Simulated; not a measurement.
# Single-point calculation of C (charge +10)

System: C (P6₃/mmc, 4 atoms in the cell, total charge +10).
Method: DFT, PBE, plane waves, PAW, PAW set soft_1, no spin polarisation.

The structure derives from an entry of the Crystallography Open Database. Some settings of this run were made unusual or wrong on purpose. Figures and captions count atoms from 1; the log counts them from 0 in places.

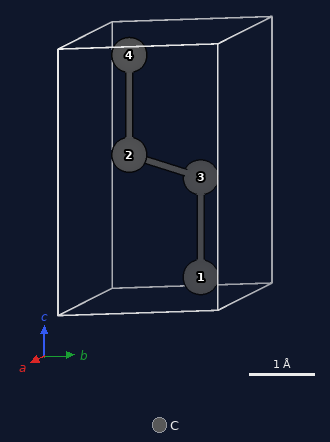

Figure 1. The structure (ball-and-stick view of the cell of the calculation, seen slightly off an axis; atoms are numbered from 1 in the order of the input). An atom can appear more than once, as a periodic image. Near neighbours in the periodic cell (some may lie outside the picture): C has 4 C at 1.54 to 1.57 Å.

**Input file**
```yaml
crystal:
  lattice:
    - [2.5115819522, 0.0, 0.0]
    - [-1.2557909761, 2.1750937743, 0.0]
    - [0.0, 0.0, 4.1803236903]
  atoms:
    - { symbol: C, position: [0.3333333333, 0.6666666667, 0.0627308134] }
    - { symbol: C, position: [0.6666666667, 0.3333333333, 0.5627308134] }
    - { symbol: C, position: [0.3333333333, 0.6666666667, 0.4372691866] }
    - { symbol: C, position: [0.6666666667, 0.3333333333, 0.9372691866] }
basis:
  ecutwfc: 420
kpoints:
  mp_grid: { grid: [12, 12, 6] }
hamiltonian:
  xc: pbe
  pseudopotentials: { kind: paw, paw: { folder: soft_1 } }
scf:
  occupations: { method: gaussian, width: 0.02 }
  max_iter: 100
output:
  forces: true
  eigenvalues: true
  stress: true
total_charge: 10
```

Machine: 4 threads of Arm Neoverse V2, 24 GiB of memory available, shared host.

Launched with:
```bash
dft run input.yaml --threads 4 --pin off --max-ram 12288MiB --backend cpu --events-out ev --progress --plain --runs-dir out
```

**What the program printed**
```
Engine: dft, aarch64-unknown-linux-gnu
Pseudopotentials: kind: paw
Pseudopotential: C, paw, valence charge 4, recommended cutoff 420 eV (normal), [file]
Functional definition: PBE
  parameter kappa = 0.804
  parameter beta = 0.06672455060314922
  exchange = pbe_x(kappa = kappa, mu = beta*pi^2/3)
  correlation = pbe_c(beta = beta)
Crystal: 4 atoms, lattice volume = 22.837 Å³
Basis set: ecut = 420 eV, 427 PW (Γ), exchange–correlation on 36×36×60 points (8 copies of the dense FFT grid, shifted against one another)
Bands: 7, of which v1, the nominal top of the filled ones, is band 3 counted from 1 (2 counted from 0)
Symmetry: 24 space group operations
Space group: P63/mmc (ITA 194), of the structure as read, at distance tolerance 2.8e-5 Å
k-points: 76 of 864
Non-local potential: C, projectors of the file, l = 0: 2, l = 1: 2, l = 2: 1
PAW form: soft (Blöchl's): semilocal exchange-correlation on the pseudo side does not see the compensation charge
PAW one-centre angular grid: C, 110 points (default); XC on 64 Gauss nodes
Initial density: superposition of atomic densities (chi_scale 0.1, normalization cell)
Initial wavefunctions: pseudopotential atomic-orbital guess
Functional: x = pbe(κ = 0.804, μ = 0.2195149727645171), c = pbe(β = 0.06672455060314922)
SCF iter   1: F=—  HF=-1075.360778 eV  |F-HF|=—  |Δ(HF+E_count)|=         —  Δρ=6.70e-2  dr2=8.05e-1  ethr=3.10e-3  ⟨swp⟩=5.4  Hψ=4382  notcnv=0
preconditioner: auto → none  [insulator: Δε(μ)=0.030 eV  Ē_g=7.568 eV  σ=0.020 eV  W_gap=0.66  n_scr=2 (ndim 8)  ℏωp=19.0 eV  f_vac=0.000  D(μ)=1.55/eV (n_scr^D=22)  ε∞_Penn≈7.3]
SCF iter   2: F=—  HF=-1076.087745 eV  |F-HF|=—  |Δ(HF+E_count)|=   7.27e-1  Δρ=3.33e-2  dr2=1.96e-1  ethr=3.10e-3  ⟨swp⟩=2.0  Hψ=1424  notcnv=0  defer=18
SCF iter   3: F=—  HF=-1076.364257 eV  |F-HF|=—  |Δ(HF+E_count)|=   2.77e-1  Δρ=1.60e-3  dr2=2.70e-4  ethr=3.10e-3  ⟨swp⟩=3.0  Hψ=1029  notcnv=0  defer=18
SCF iter   4: F=—  HF=-1076.364544 eV  |F-HF|=—  |Δ(HF+E_count)|=   2.87e-4  Δρ=1.96e-4  dr2=3.26e-6  ethr=4.50e-6  ⟨swp⟩=2.3  Hψ=949  notcnv=0  defer=18
SCF iter   5: F=—  HF=-1076.364521 eV  |F-HF|=—  |Δ(HF+E_count)|=   2.34e-5  Δρ=1.63e-5  dr2=2.09e-8  ethr=5.43e-8  ⟨swp⟩=2.1  Hψ=741  notcnv=0  defer=18
SCF iter   6: F=-1076.364521 eV  HF=-1076.364521 eV  |F-HF|=3.82e-10  |Δ(HF+E_count)|=   3.28e-8  Δρ=9.94e-7  dr2=1.06e-10  ethr=3.49e-10  ⟨swp⟩=4.2  Hψ=2505  notcnv=0
SCF 1 converged in 6 iterations: F = -1076.364521 eV  dr2 = 1.06e-10
  greatest PAW one-centre occupation: 0.555 electrons in one spin orbital (limit 2), on the C atom at site 2 (counted from 0), in its partial waves of l = 0
```

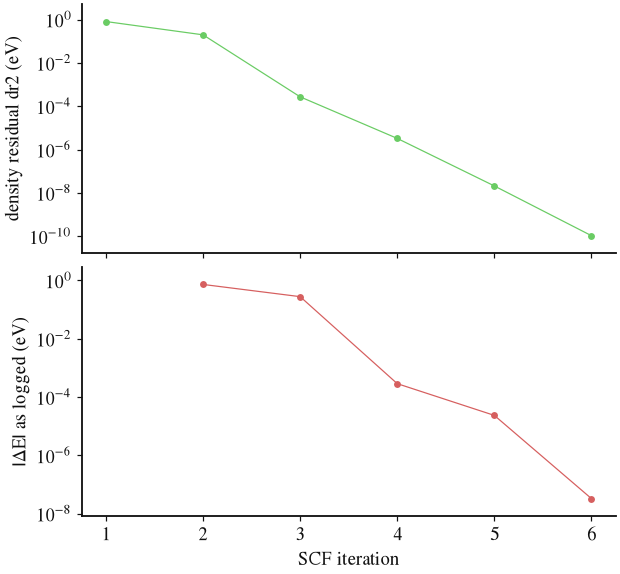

Figure 2. Convergence of the self-consistent field: density residual dr2 and size of the energy change against the SCF iteration. The residual falls at every step.

```
SCF converged after 6 iterations
Free energy (F): -1076.364521 eV
Harris-Foulkes:  -1076.364521 eV  (|F-HF|=3.82e-10)
Internal energy: -1076.364017 eV  (E = F + TS)
E sigma→0 (E₀):  -1076.364269 eV
Entropy (-TS):   -0.000503 eV (-0.126 meV/atom)
Fermi energy:    2.663405 eV
--- Per-component energies (eV) ---
  E_band       = -9.046212
  E_kinetic    = 89.899601
  E_local      = -97.351095  (includes V_loc(G=0)·N_el)
  E_nonlocal   = 61.561148
  E_hartree    = 9.793143
  E_xc         = -67.104981
  E_vxc        = -74.382632  (∫ρ·V_xc dr)
  E_paw        = -379.691653  (= ΣΔE_a)
  E_vpaw       = -8.359561  (= ΣTr[D̂ρ^β])
  E_aug_tail   = -0.000001  (compensation charges beyond the density's cutoff)
  E_ewald      = -693.470180
  E_smearing   = -0.000503  (= −TS)
  E_closure    = -0.000000  (closes the sum)
  E_deformation_potential = 214.299395  (in the stress; not in F)
  Σ components = -1076.364521   (vs F -1076.364521, Δ=0.00e0)
--- Forces (eV/Å), atoms counted from 1 ---
  atom   1  C     -0.00000000    -0.00000000     1.87566118
  atom   2  C      0.00000000     0.00000000     1.87566118
  atom   3  C     -0.00000000    -0.00000000    -1.87566118
  atom   4  C      0.00000000     0.00000000    -1.87566118
  max |Σ_I F_I| component: 1.85e-17 eV/Å
--- Stress (GPa, compression-positive) ---
      486.061924       0.000000       0.000000
       -0.000000     486.061924       0.000000
        0.000000       0.000000     500.126149
  P = ⅓ Tr σ = 490.7500 GPa (4907.500 kbar)
--- Band table (eV; the first three rows and the last of 76) ---
  k-point 0: bands = ["-7.3637", "-2.9866", "0.8136", "8.6573", "8.6573", "10.8495", "10.9721"]
  k-point 1: bands = ["-7.1989", "-3.6683", "1.7527", "8.7773", "8.7773", "10.0426", "10.7582"]
  k-point 2: bands = ["-6.7090", "-4.8483", "3.6842", "8.1653", "9.1219", "9.1219", "10.2436"]
  k-point 75: bands = ["-0.6695", "-0.6695", "0.7647", "0.7647", "4.5549", "4.5549", "7.6969"]
```

**What the run reported**

- outcome: converged
- space group (tolerance 0.01 Å): P6₃/mmc (194)
- electrons treated: 6
- free energy: −1076.3645 eV
- Fermi energy: 2.663 eV
- gap on the k-point mesh: none (metallic)
- pressure: 490.75 GPa
- largest force (length of the vector): 1.876 eV/Å
- peak memory: 0.27 GiB

This input holds a deliberate fault: a charge that the system can't hold (`total_charge`). The cell cannot bind or give up so many electrons; the background charge dominates. The run converged all the same; its numbers are those of the faulty input and shouldn't be used. The cell is charged and computed with a neutralising background, so its energy and pressure depend on the cell and aren't those of a real crystal.
